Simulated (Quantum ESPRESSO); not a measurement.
# LiH (Fm-3m): functionals and potentials for phonons

Aim: how far do the phonons of LiH (Fm-3m) hang on the functional and the potentials?

Method: DFT LDA, scalar-relativistic, plane waves, PseudoDojo norm-conserving pseudopotentials, in Quantum ESPRESSO 7.5.

The database entry behind the starting cell differs from later determinations by our own check (the deuteride, about 0.2 % short), so it need not match the best structure at ambient conditions.

## Step 1: Starting point

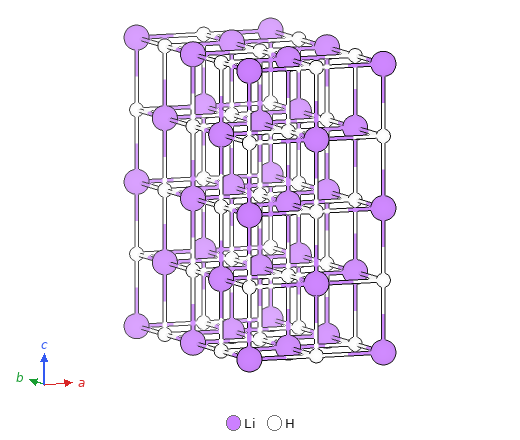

The starting structure, seen slightly off an axis (lithium purple, hydrogen white). 1×2×2 cells are drawn. This picture shows the conventional cell, with its axes. Some periodic images of atoms are drawn too.

Structure file:

```cif
data_structure
_symmetry_space_group_name_H-M 'Fm-3m'
_symmetry_Int_Tables_number 225
_cell_length_a 4.0735
_cell_length_b 4.0735
_cell_length_c 4.0735
_cell_angle_alpha 90.000
_cell_angle_beta 90.000
_cell_angle_gamma 90.000
_cell_volume 67.59
loop_
_atom_site_label
_atom_site_type_symbol
_atom_site_symmetry_multiplicity
_atom_site_Wyckoff_symbol
_atom_site_fract_x
_atom_site_fract_y
_atom_site_fract_z
_atom_site_occupancy
Li1 Li 4 a 0.00000 0.00000 0.00000 1
H1 H 4 b 0.50000 0.00000 0.00000 1
```

## Step 2: A first look

Before anything dear is run, a loose run with smearing shows whether this is a metal and how far the cell is from rest.

Contents of probe.in:

```
&control
   calculation = 'scf'
   prefix = 'x'
   outdir = './tmp'
   pseudo_dir = './pseudo'
   tprnfor = .true.
   tstress = .true.
   verbosity = 'high'
/
&system
   ibrav = 0
   nat = 2
   ntyp = 2
   ecutwfc = 74.0
   occupations = 'smearing'
   smearing = 'gaussian'
   degauss = 0.01
/
&electrons
   conv_thr = 1.0d-07
   mixing_beta = 0.7
   electron_maxstep = 100
/
ATOMIC_SPECIES
 Li      6.9400  Li.upf
 H       1.0080  H.upf
CELL_PARAMETERS angstrom
     0.000000000    2.036750000    2.036750000
     2.036750000    0.000000000    2.036750000
     2.036750000    2.036750000    0.000000000
ATOMIC_POSITIONS crystal
 Li     0.000000000   0.000000000   0.000000000
 H      0.500000000   0.500000000   0.500000000
K_POINTS automatic
 8 8 8 0 0 0
```

Launch:

```console
> OMP_NUM_THREADS=1 mpirun -n 4 pw.x -nk 4 -in probe.in > probe.out
```

The log of the run:

```text
[banners, grids, parts of the stress and lines that vanish by symmetry left out]
Program PWSCF v.7.5
     Message from routine setup:
     using ibrav=0 with symmetry is DISCOURAGED, use correct ibrav instead
[...]
kinetic-energy cutoff     =      74.0000  Ry
     charge density cutoff     =     296.0000  Ry
     scf convergence threshold =      1.0E-07
[...]
Exchange-correlation= SLA  PW   NOGX NOGC
                           (   1   4   0   0   0   0   0)
[...]
48 Sym. Ops., with inversion, found
[...]
(     0          1          0      )
                  (     0          0          1      )
[...]
( -0.0000000  1.0000000  0.0000000 )
                  ( -0.0000000  0.0000000  1.0000000 )
[...]
(     1          0         -1      )
                  (     0          0         -1      )
[...]
(  0.0000000 -1.0000000 -0.0000000 )
[...]
(    -1          1          0      )
                  (     0          1         -1      )
[...]
( -1.0000000  0.0000000 -0.0000000 )
                  ( -0.0000000  1.0000000 -0.0000000 )
[...]
number of k points=    29  Gaussian smearing, width (Ry)=  0.0100
[...]
End of self-consistent calculation
[...]
the Fermi energy is     1.4755 ev
!    total energy              =     -15.44805757 Ry
[...]
convergence has been achieved in   4 iterations
[...]
atom    1 type  1   force =     0.00000000   -0.00000000   -0.00000000
     atom    2 type  2   force =     0.00000000    0.00000000    0.00000000
[...]
Total force =     0.000000     Total SCF correction =     0.000000
[...]
total   stress  (Ry/bohr**3)                   (kbar)     P=      -41.00
[...]
XML data file, charge density, pseudopotentials, collected wavefunctions

   JOB DONE.
```

Elapsed: 2.3 s, on 4 MPI ranks of Intel Xeon at 2.70GHz, shared host.

Read from the output:

```yaml
volume_per_atom: 8.449 Å³
pressure: -4.1 GPa
gap_on_the_k_mesh: 2.660 eV
```

A gap of 2.7 eV opens on this mesh, so the crystal is taken as an insulator; the start stands at -4.1 GPa.

## Step 3: Relaxing the cell and atoms

The relaxation runs at a cutoff a fifth above that of the response, since stress converges more slowly with the basis than frequencies do. Forces and stress are brought to rest with tight thresholds.

Contents of relax.in:

```
&control
   calculation = 'vc-relax'
   prefix = 'x'
   outdir = './tmp'
   pseudo_dir = './pseudo'
   tprnfor = .true.
   tstress = .true.
   forc_conv_thr = 2.0d-05
   etot_conv_thr = 1.0d-07
   nstep = 40
/
&system
   ibrav = 0
   nat = 2
   ntyp = 2
   ecutwfc = 89
   occupations = 'fixed'
   nbnd = 4
/
&electrons
   conv_thr = 1.0d-11
   mixing_beta = 0.7
   electron_maxstep = 100
/
&ions
/
&cell
   press_conv_thr = 0.2
/
ATOMIC_SPECIES
 Li      6.9400  Li.upf
 H       1.0080  H.upf
CELL_PARAMETERS angstrom
     0.000000000    2.036750000    2.036750000
     2.036750000    0.000000000    2.036750000
     2.036750000    2.036750000    0.000000000
ATOMIC_POSITIONS crystal
 Li     0.000000000   0.000000000   0.000000000
 H      0.500000000   0.500000000   0.500000000
K_POINTS automatic
 8 8 8 0 0 0
```

Launch:

```console
> OMP_NUM_THREADS=1 mpirun -n 4 pw.x -nk 4 -in relax.in > relax.out
```

The log of the run:

```text
[banners, grids, parts of the stress and lines that vanish by symmetry left out]
[banner, memory and clock lines left out]
Program PWSCF v.7.5

[...]
kinetic-energy cutoff     =      89.0000  Ry
     charge density cutoff     =     356.0000  Ry
     scf convergence threshold =      1.0E-11
[...]
energy convergence thresh.=      1.0E-07
     force convergence thresh. =      2.0E-05
     press convergence thresh. =      2.0E-01
     Exchange-correlation= SLA  PW   NOGX NOGC
                           (   1   4   0   0   0   0   0)
[...]
48 Sym. Ops., with inversion, found
[...]
number of k points=    29
[...]
End of self-consistent calculation
[...]
highest occupied, lowest unoccupied level (ev):     0.3802    3.0396
!    total energy              =     -15.44807593 Ry
[...]
convergence has been achieved in   6 iterations
[...]
atom    1 type  1   force =     0.00000000    0.00000000   -0.00000000
     atom    2 type  2   force =    -0.00000000   -0.00000000    0.00000000
     Total force =     0.000000     Total SCF correction =     0.000000
[...]
total   stress  (Ry/bohr**3)                   (kbar)     P=      -40.70
[...]
number of bfgs steps    =   0
[...]
CELL_PARAMETERS (angstrom)
[...]
ATOMIC_POSITIONS (crystal)
Li              -0.0000000000        0.0000000000        0.0000000000
H                0.5000000000        0.5000000000        0.5000000000
[...]
New effective cutoffs (rho, wfc):  359.39   90.23
[...]
End of self-consistent calculation
[...]
highest occupied, lowest unoccupied level (ev):     0.4858    3.1277
!    total energy              =     -15.44868168 Ry
[...]
convergence has been achieved in   4 iterations
[...]
atom    1 type  1   force =     0.00000000   -0.00000000   -0.00000000
     atom    2 type  2   force =     0.00000000   -0.00000000    0.00000000
     Total force =     0.000000     Total SCF correction =     0.000000
[...]
total   stress  (Ry/bohr**3)                   (kbar)     P=      -35.03
[...]
number of bfgs steps    =   1
[...]
WARNING: bfgs curvature condition failed, Theta= 0.943
[...]
CELL_PARAMETERS (angstrom)
[...]
ATOMIC_POSITIONS (crystal)
Li              -0.0000000000        0.0000000000        0.0000000000
H                0.5000000000        0.5000000000        0.5000000000
[...]
New effective cutoffs (rho, wfc):  367.02   92.14
[...]
End of self-consistent calculation
[...]
highest occupied, lowest unoccupied level (ev):     0.6501    3.2640
!    total energy              =     -15.44939804 Ry
[...]
convergence has been achieved in   5 iterations
[...]
atom    1 type  1   force =     0.00000000    0.00000000    0.00000000
     atom    2 type  2   force =     0.00000000    0.00000000    0.00000000
     Total force =     0.000000     Total SCF correction =     0.000000
[...]
total   stress  (Ry/bohr**3)                   (kbar)     P=      -25.57
[...]
number of bfgs steps    =   2
[...]
CELL_PARAMETERS (angstrom)
[...]
ATOMIC_POSITIONS (crystal)
[...]
New effective cutoffs (rho, wfc):  378.93   95.13
[...]
End of self-consistent calculation
[...]
Total force =     0.000000     Total SCF correction =     0.000000
[...]
total   stress  (Ry/bohr**3)                   (kbar)     P=       -8.99
[...]
number of bfgs steps    =   3
[...]
CELL_PARAMETERS (angstrom)
[...]
ATOMIC_POSITIONS (crystal)
[...]
New effective cutoffs (rho, wfc):  385.31   96.73
[...]
End of self-consistent calculation
[...]
highest occupied, lowest unoccupied level (ev):     1.0518    3.5936
!    total energy              =     -15.45007523 Ry
[...]
convergence has been achieved in   5 iterations
[...]
atom    1 type  1   force =    -0.00000000   -0.00000000    0.00000000
     atom    2 type  2   force =     0.00000000    0.00000000   -0.00000000
     Total force =     0.000000     Total SCF correction =     0.000000
[...]
total   stress  (Ry/bohr**3)                   (kbar)     P=        0.83
[...]
number of bfgs steps    =   4
[...]
CELL_PARAMETERS (angstrom)
[...]
ATOMIC_POSITIONS (crystal)
[...]
New effective cutoffs (rho, wfc):  384.77   96.60
[...]
End of self-consistent calculation
[...]
highest occupied, lowest unoccupied level (ev):     1.0398    3.5838
!    total energy              =     -15.45007581 Ry
[...]
convergence has been achieved in   4 iterations
[...]
atom    1 type  1   force =     0.00000000   -0.00000000   -0.00000000
     atom    2 type  2   force =     0.00000000    0.00000000    0.00000000
     Total force =     0.000000     Total SCF correction =     0.000000
[...]
total   stress  (Ry/bohr**3)                   (kbar)     P=       -0.02
[...]
number of bfgs steps    =   5
[...]
small trust_radius: resetting bfgs history
[...]
CELL_PARAMETERS (angstrom)
[...]
ATOMIC_POSITIONS (crystal)
[...]
New effective cutoffs (rho, wfc):  384.77   96.60
[...]
End of self-consistent calculation
[...]
highest occupied, lowest unoccupied level (ev):     1.0399    3.5839
!    total energy              =     -15.45007581 Ry
[...]
convergence has been achieved in   2 iterations
[...]
atom    1 type  1   force =    -0.00000000    0.00000000    0.00000000
     atom    2 type  2   force =     0.00000000   -0.00000000   -0.00000000
     Total force =     0.000000     Total SCF correction =     0.000000
[...]
total   stress  (Ry/bohr**3)                   (kbar)     P=       -0.02
[...]
bfgs converged in   7 scf cycles and   6 bfgs steps
[...]
End of BFGS Geometry Optimization
     Final enthalpy           =     -15.4500758138 Ry
     File ./tmp/x.bfgs deleted, as requested
[...]
CELL_PARAMETERS (angstrom)
[...]
ATOMIC_POSITIONS (crystal)
Li              -0.0000000000        0.0000000000        0.0000000000
H                0.5000000000        0.5000000000        0.5000000000
[...]
Final scf calculation at the relaxed structure.
[...]
kinetic-energy cutoff     =      89.0000  Ry
     charge density cutoff     =     356.0000  Ry
     scf convergence threshold =      1.0E-13
[...]
press convergence thresh. =      2.0E-01
     Exchange-correlation= SLA  PW   NOGX NOGC
                           (   1   4   0   0   0   0   0)
[...]
48 Sym. Ops., with inversion, found
[...]
number of k points=    29
[...]
End of self-consistent calculation
[...]
highest occupied, lowest unoccupied level (ev):     1.0399    3.5839
!    total energy              =     -15.45007246 Ry
[...]
convergence has been achieved in   8 iterations
[...]
atom    1 type  1   force =     0.00000000    0.00000000    0.00000000
     atom    2 type  2   force =     0.00000000    0.00000000    0.00000000
     Total force =     0.000000     Total SCF correction =     0.000000
[...]
total   stress  (Ry/bohr**3)                   (kbar)     P=       -0.02
[...]
XML data file, charge density, pseudopotentials, collected wavefunctions
```

Wall time 6.5 s (4 MPI ranks); 25 s of CPU time.

The steps of the relaxation:

```tsv
step	energy less that of the first step (eV)	largest force (eV/Å)	pressure (GPa)	volume (Å³)
1	0.0000	0.0000	-4.07	16.90
2	-0.0082	0.0000	-3.50	16.55
3	-0.0180	0.0000	-2.56	16.04
4	-0.0262	0.0000	-0.90	15.29
5	-0.0272	0.0000	0.08	14.91
6	-0.0272	0.0000	0.00	14.94
7	-0.0272	0.0000	0.00	14.94
8	-0.0272	0.0000	0.00	14.94
```

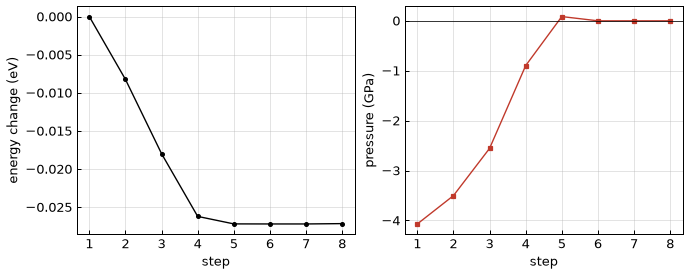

Energy and pressure along the relaxation.

```tsv
conventional cell, symmetrised	before	after	change
a (Å)	4.074	3.910	-4.0 %
b (Å)	4.074	3.910	-4.0 %
c (Å)	4.074	3.910	-4.0 %
volume (Å³/atom)	8.45	7.47	-11.6 %
```

Final coordinates:

```xyz
2
Lattice="0.0000 1.9548 1.9548 1.9548 0.0000 1.9548 1.9548 1.9548 0.0000" Properties=species:S:1:pos:R:3 pbc="T T T"
Li    0.0000    0.0000    0.0000
H     1.9548    1.9548    1.9548
```

The last row of the table of steps is pw.x's closing run on a basis chosen anew for the final cell, so its energy can jump.

Read from the output:

* volume per atom: 7.470 Å³
* pressure: -0.002 GPa
* gap on the k-mesh: 2.544 eV

The volume changes by -11.6 % from the cell with which this run began.

## Step 4: Ground state

The response is built on this ground state, so it is converged far tighter than an energy would need. With a gap, occupations are fixed, which also allows the response to an electric field.

Contents of scf.in:

```
&control
   calculation = 'scf'
   prefix = 'x'
   outdir = './tmp'
   pseudo_dir = './pseudo'
   tprnfor = .true.
   tstress = .true.
/
&system
   ibrav = 0
   nat = 2
   ntyp = 2
   ecutwfc = 74.0
   occupations = 'fixed'
   nbnd = 4
/
&electrons
   conv_thr = 1.0d-12
   mixing_beta = 0.7
   electron_maxstep = 100
/
ATOMIC_SPECIES
 Li      6.9400  Li.upf
 H       1.0080  H.upf
CELL_PARAMETERS angstrom
     0.000000000    1.954808807    1.954808807
     1.954808807    0.000000000    1.954808807
     1.954808807    1.954808807    0.000000000
ATOMIC_POSITIONS crystal
 Li     0.000000000   0.000000000   0.000000000
 H      0.500000000   0.500000000   0.500000000
K_POINTS automatic
 8 8 8 0 0 0
```

Launch:

```console
> OMP_NUM_THREADS=1 mpirun -n 4 pw.x -nk 4 -in scf.in > scf.out
```

The log of the run:

```text
[banners, grids, parts of the stress and lines that vanish by symmetry left out]
[banner, memory and clock lines left out]
Program PWSCF v.7.5

[...]
kinetic-energy cutoff     =      74.0000  Ry
     charge density cutoff     =     296.0000  Ry
     scf convergence threshold =      1.0E-12
[...]
Exchange-correlation= SLA  PW   NOGX NOGC
                           (   1   4   0   0   0   0   0)
[...]
48 Sym. Ops., with inversion, found
[...]
number of k points=    29
[...]
End of self-consistent calculation
[...]
highest occupied, lowest unoccupied level (ev):     1.0399    3.5839
!    total energy              =     -15.45005461 Ry
[...]
convergence has been achieved in   8 iterations
[...]
atom    1 type  1   force =     0.00000000    0.00000000    0.00000000
     atom    2 type  2   force =     0.00000000   -0.00000000    0.00000000
     Total force =     0.000000     Total SCF correction =     0.000000
[...]
total   stress  (Ry/bohr**3)                   (kbar)     P=       -0.41
[...]
XML data file, charge density, pseudopotentials, collected wavefunctions
```

Wall time 2.2 s (4 MPI ranks); 7.6 s of CPU time.

Read from the output:

```
pressure : -0.04100 GPa
```

The cell stands at -0.041 GPa, close enough for phonons.

(Continued in part 2 of 4.)

[Host names and launcher messages were left out of these logs when they were recorded.]

[Logs are printed without paths, hosts, clocks, repeated set-up lines and the standing remarks that a program may print on its own settings, such as how far it seeks lower states.]

[Hosts, paths, dates, database ids (printed as entryN), source tags and the programs' standing remarks are cut or masked in the printed files.]
